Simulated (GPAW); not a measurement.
## Energy-loss spectra of SrVO3 at finite momentum

Aim: the loss function of SrVO3 against energy and momentum transfer, as electron energy-loss or inelastic X-ray scattering sees it.

Method: DFT, PBE, plane-wave PAW (GPAW data sets), scalar-relativistic, RPA, finite momentum transfer, in GPAW 26.7.0.

## (1) Set-up

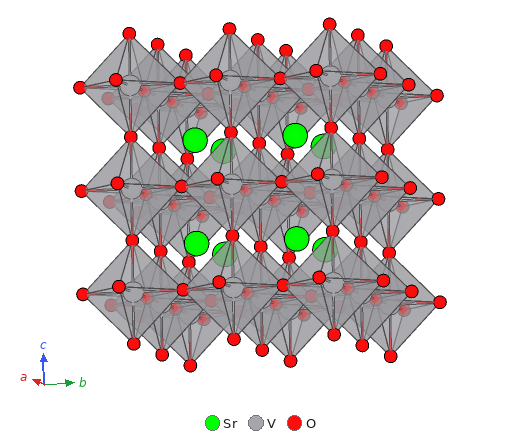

The starting structure, seen slightly off an axis (strontium green, vanadium grey, oxygen red). 2×2×2 cells are drawn. Some periodic images of atoms are drawn too.

## (2) Ground state

First the ground state: is it a metal or has it a gap?

This step: DFT, PBE, plane-wave PAW (GPAW data sets), scalar-relativistic, ground state (GPAW 26.7.0).

Contents of gs.py:

```python
from ase import Atoms
from ase.dft.bandgap import bandgap
from gpaw import GPAW, PW, FermiDirac

atoms = Atoms(['Sr', 'V', 'O', 'O', 'O'],
              cell=[[3.840900000000, 0.000000000000, 0.000000000000],
                    [0.000000000000, 3.840900000000, 0.000000000000],
                    [0.000000000000, 0.000000000000, 3.840900000000]],
              scaled_positions=[[0.500000000000, 0.500000000000, 0.500000000000],
                                [0.000000000000, 0.000000000000, 0.000000000000],
                                [0.000000000000, 0.000000000000, 0.500000000000],
                                [0.000000000000, 0.500000000000, 0.000000000000],
                                [0.500000000000, 0.000000000000, 0.000000000000]],
              pbc=[True, True, True])
atoms.set_initial_magnetic_moments([0.0, 2.0, 0.0, 0.0, 0.0])
atoms.calc = GPAW(mode=PW(450), xc='PBE', kpts={'size': (6, 6, 6), 'gamma': True},
                  occupations=FermiDirac(0.05), maxiter=150, txt='gs.txt')
print('energy (eV)', atoms.get_potential_energy())
print('Fermi level (eV)', atoms.calc.get_fermi_level())
print('valence electrons', atoms.calc.get_number_of_electrons())
print('gap (eV)', bandgap(atoms.calc, output=None)[0])
print('direct gap (eV)', bandgap(atoms.calc, direct=True, output=None)[0])
print('moments', atoms.get_magnetic_moments().round(3).tolist())
atoms.calc.write('gs.gpw')
```

Command:

```console
OMP_NUM_THREADS=1 python gs.py
```

Numbers of over 12 decimals in the logs are rounded to 6 here.

The log of the run:

```text
__  _  _
 | _ |_)|_||  |
 |__||  | ||/\| - 26.7.0

Versions:
  Python: 3.12.14
  ASE:    3.29.0
  Numpy:  2.5.5
  Scipy:  1.18.1
  Libxc:  7.0.0

Input parameters:
  mode=PW(ecut=450.000000),
  kpts=MonkhorstPack(size=(6, 6, 6), gamma=True),
  maxiter=150,
  occupations=Occupations(name='fermi-dirac', width=0.05, fixmagmom=False),
  xc=XC(name='PBE')

Diagonalizing LCAO Hamiltonian
Converting LCAO to pw mode
[...]
|         16 |         5.470 |     1.000 |         5.468 |     1.000 |
[...]
|         28 |        15.295 |     0.000 |        15.342 |     0.000 |
|         29 |        15.295 |     0.000 |        15.342 |     0.000 |

No gap
No difference between direct/indirect transitions

--- standard output ---
energy (eV) -36.640233
Fermi level (eV) 8.688052
valence electrons 41.0
gap (eV) 0.0
direct gap (eV) 0.0
moments [0.001, 0.449, -0.004, -0.004, -0.004]
[key lines of the parts left out:]
Converged in 13 steps
Free energy:     -36.646862
dipole moment: (-31.148370, -31.148370, -31.148370)  # |e|*Ang
```

It took 28 s on 1 thread of Arm Neoverse V2, shared host; peak memory 0.17 GiB.

Read-outs, printed or worked out from the files:

```
energy       : -36.64 eV
Fermi energy : 8.688 eV
electrons    : 41
site moments : 0.001, 0.449, -0.004, -0.004, -0.004 μB
```

There are states at the Fermi level within the smearing, so the occupations stay smeared.

## (3) Bands for the response

The response needs many more empty bands than the density does.

This step: DFT, PBE, plane-wave PAW (GPAW data sets), scalar-relativistic, bands at fixed density (GPAW 26.7.0).

Contents of nscf.py:

```python
from ase.dft.bandgap import bandgap
from gpaw import GPAW, FermiDirac

calc = GPAW('gs.gpw').fixed_density(kpts={'size': (10, 10, 10), 'gamma': True}, nbands=48, convergence={'bands': 42},
                                    occupations=FermiDirac(0.05), txt='nscf.txt')
print('gap (eV)', bandgap(calc, output=None)[0])
print('direct gap (eV)', bandgap(calc, direct=True, output=None)[0])
print('top band over the Fermi level (eV)', min(calc.get_eigenvalues(kpt=k)[41] for k in range(len(calc.get_ibz_k_points()))) - calc.get_fermi_level())
calc.write('full.gpw', mode='all')
```

Command:

```console
OMP_NUM_THREADS=1 python nscf.py
```

The log of the run:

```text
Diagonalizing LCAO Hamiltonian
Converting LCAO to pw mode
convergence criteria:
- Maximum integral of absolute [eigenst]ate change: 4e-08 eV^2 / valence electron
maximum number of iterations: 150

SCF iterations
|iter     |      energy | eigst |  dens |  magmom |
|iter:   1||             | +2.92 |       |  +0.4778|
|iter:   2||             | +1.81 |       |  +0.4778|
|iter:   3||             | +0.83 |       |  +0.4778|
[...]
|iter:  10||             | -6.38 |       |  +0.4778|
|iter:  11||             | -7.23 |       |  +0.4778|
|iter:  12||             | -7.82c|       |  +0.4778|
SCF steps: 12
  __  _  _
 | _ |_)|_||  |
 |__||  | ||/\| - 26.7.0

Versions:
  Python: 3.12.14
  ASE:    3.29.0
  Numpy:  2.5.5
  Scipy:  1.18.1
  Libxc:  7.0.0

Input parameters:
  mode=PW(ecut=450.000000),
  convergence={'bands': 42},
  gpts=array([20, 20, 20]),
  kpts=MonkhorstPack(size=(10, 10, 10), gamma=True),
  maxiter=150,
  nbands=48,
  occupations=Occupations(name='fermi-dirac', width=0.05, fixmagmom=False),
  parallel={},
  xc=XC(name='PBE')

--- standard output ---
gap (eV) 0.0
direct gap (eV) 0.0
top band over the Fermi level (eV) 20.583697
```

Run time: 91 s. Hardware: 1 thread; peak memory 0.29 GiB.

## (4) Loss at finite momentum

The inverse dielectric function at finite momentum is what electrons and inelastic X-rays measure.

This step: DFT, PBE, plane-wave PAW (GPAW data sets), scalar-relativistic, RPA, finite momentum transfer (GPAW 26.7.0).

Contents of eels.py:

```python
import numpy as np
from gpaw.response.df import DielectricFunction

df = DielectricFunction('full.gpw', frequencies={'type': 'nonlinear', 'domega0': 0.03, 'omega2': 8},
                        ecut=80,
                        eta=0.1,
                        nbands=42,
                        txt='df.txt')
for i, q_c in enumerate([[0.1000000000, 0.0000000000, 0.0000000000], [0.2000000000, 0.0000000000, 0.0000000000], [0.5000000000, 0.0000000000, 0.0000000000]]):
    df.get_eels_spectrum(xc='RPA', q_c=np.array(q_c), filename=f'eels_{i}.csv')
```

Command:

```console
OMP_NUM_THREADS=1 python eels.py
```

The log of the run:

```text
Using integrator: PointIntegrator
NonLinearFrequencyDescriptor(from 0.000 to 89.005 eV, 530 points)
Nonperiodic BCs:  [False False False]
Using integrator: PointIntegrator
NonLinearFrequencyDescriptor(from 0.000 to 89.005 eV, 530 points)
Nonperiodic BCs:  [False False False]
Using integrator: PointIntegrator

Calculating chi0 body with:
    Ground state adapter containing:
    Number of spins: 2
    Number of kpoints: 1000
    Number of irreducible kpoints: 56
    Number of completely occupied states: 20
    Number of partially occupied states: 23

    Linear response parametrization:
    q_c: [0.1, 0.0, 0.0]
    Number of frequency points: 530
    Planewave cutoff: 80.0
    Number of bands: 42
    Number of planewaves: 85
    Broadening (eta): 0.1

Integrating chi0 body.

Symmetries of q_c:
    Direct symmetries (Uq -> q): 8
    Indirect symmetries (TUq -> q): 0
In total 8 allowed symmetries.

210 groups of equivalent kpoints. 79.0% reduction.

Integral kind: spectral function
```

Wall time 67 s (1 thread); peak memory 0.48 GiB.

Numbers from this step:

- centre of weight of the strongest loss peak in the window: 13.77 eV

The loss function −Im 1/ε(q,E) has structure finer than the step of the table below, so its rows give means over 1 eV, whole bins alone (the curve runs from 0 to 20.6 eV). Peaks (eV: height): q = 0.16 Å⁻¹ 1.7: 0.920, 14.0: 1.10, 15.6: 0.612; q = 0.33 Å⁻¹ 1.8: 0.737, 5.5: 0.232, 14.0: 1.03, 15.5: 0.552; q = 0.82 Å⁻¹ 2.2: 0.169, 4.0: 0.182, 13.3: 0.774, 16.3: 0.439.

The momentum lies along (1.00, 0.00, 0.00); shown as far as the bands summed reach, 21 eV; sum at mesh points, not converged in k. The loss function −Im 1/ε(q,E) by energy loss; means over each step:

```
energy loss (eV)  q = 0.16 Å⁻¹  q = 0.33 Å⁻¹  q = 0.82 Å⁻¹
               1        0.0414        0.0222        0.0115
               2         0.262         0.212        0.0582
               3        0.0485        0.0595        0.0568
               4         0.136         0.162         0.154
               5         0.228         0.203         0.118
               6         0.180         0.149         0.112
               7         0.179         0.122        0.0776
               8         0.224         0.179        0.0809
               9         0.249         0.223        0.0992
              10         0.319         0.302         0.167
              11         0.467         0.444         0.307
              12         0.422         0.422         0.378
              13         0.703         0.663         0.528
              14         0.950         0.927         0.667
              15         0.474         0.499         0.466
              16         0.587         0.530         0.391
              17         0.502         0.481         0.332
              18         0.378         0.396         0.366
              19         0.428         0.407         0.350
              20         0.371         0.396         0.333
```

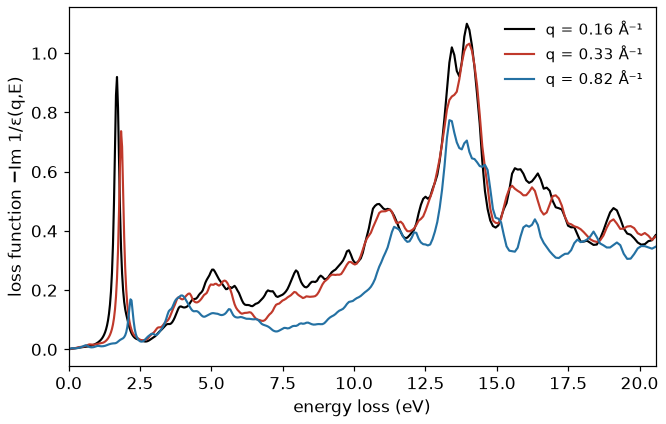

Loss function −Im 1/ε(q,E), plotted against energy loss.

## (5) Outcome

| Item | Value |
| --- | --- |
| centre of weight of the strongest loss peak in the window (loss at finite momentum, q = 0.16 per Å) | 13.8 eV |

At q = 0.16 Å⁻¹ the loss function has distinct maxima near 1.7 eV, 10.9 eV, 14.0 eV and 15.7 eV. Loss at finite momentum: the centre of weight of the main loss peak, taken over the points above half height, moves from 13.8 eV at q = 0.16 Å⁻¹ to 13.9 eV at 0.82 Å⁻¹. Heights and fine structure depend on the k-mesh and the broadening typed. The window ends at 21 eV, and stronger loss can lie above it. 

[Machine, clock and banner lines and Python warnings are left out of the logs.]

[Logs are printed without paths, hosts, clocks, repeated set-up lines and the standing remarks that a program may print on its own settings, such as how far it seeks lower states.]

[Hosts, paths, dates, database ids (printed as entryN), source tags and the programs' standing remarks are cut or masked in the printed files.]
